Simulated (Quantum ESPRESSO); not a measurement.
# Infrared spectrum of LiBr from first principles

LiBr in the cubic space group Fm3̄m, with a = 5.302 Å. Zone-centre modes computed with LDA in Quantum ESPRESSO, at the computed lattice constants. Each line is drawn with a width of 10 cm⁻¹, chosen for the plot; the lines are those of transverse modes, and the longitudinal ones of polar modes lie higher.

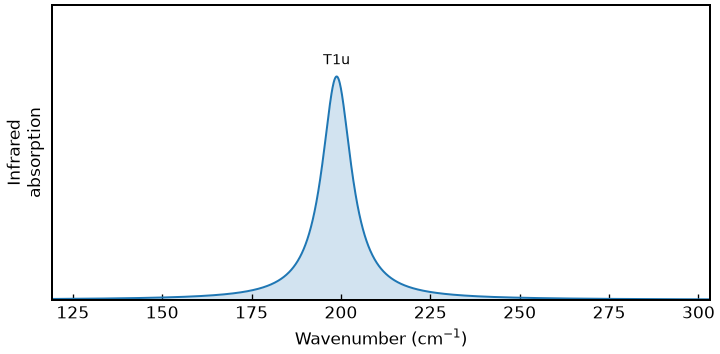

With two atoms in the primitive cell there are 3 optical modes. The two transverse ones lie at 198.8 cm⁻¹; the longitudinal one is lifted by its electric field.

Measured cost of this study's runs, whether or not they are used above (LDA, LiBr, 2 atoms, k-mesh 6×6×6, cutoff 66 Ry), on shared hosts:

| program | run | hardware | wall time |
| --- | --- | --- | --- |
| Quantum ESPRESSO's pw.x | SCF | 4 MPI ranks of Arm Neoverse V2 | 1.8 s |
| Quantum ESPRESSO's ph.x | phonons by linear response | 4 MPI ranks of Arm Neoverse V2 | 20 s |
| Quantum ESPRESSO's dynmat.x | zone-centre modes, IR and Raman | 1 thread of Arm Neoverse V2 | 0.48 s |

Each time is that of one step. Some steps read the files of earlier runs, which need not all be listed here.

[This study's Quantum ESPRESSO runs used version 7.5.]
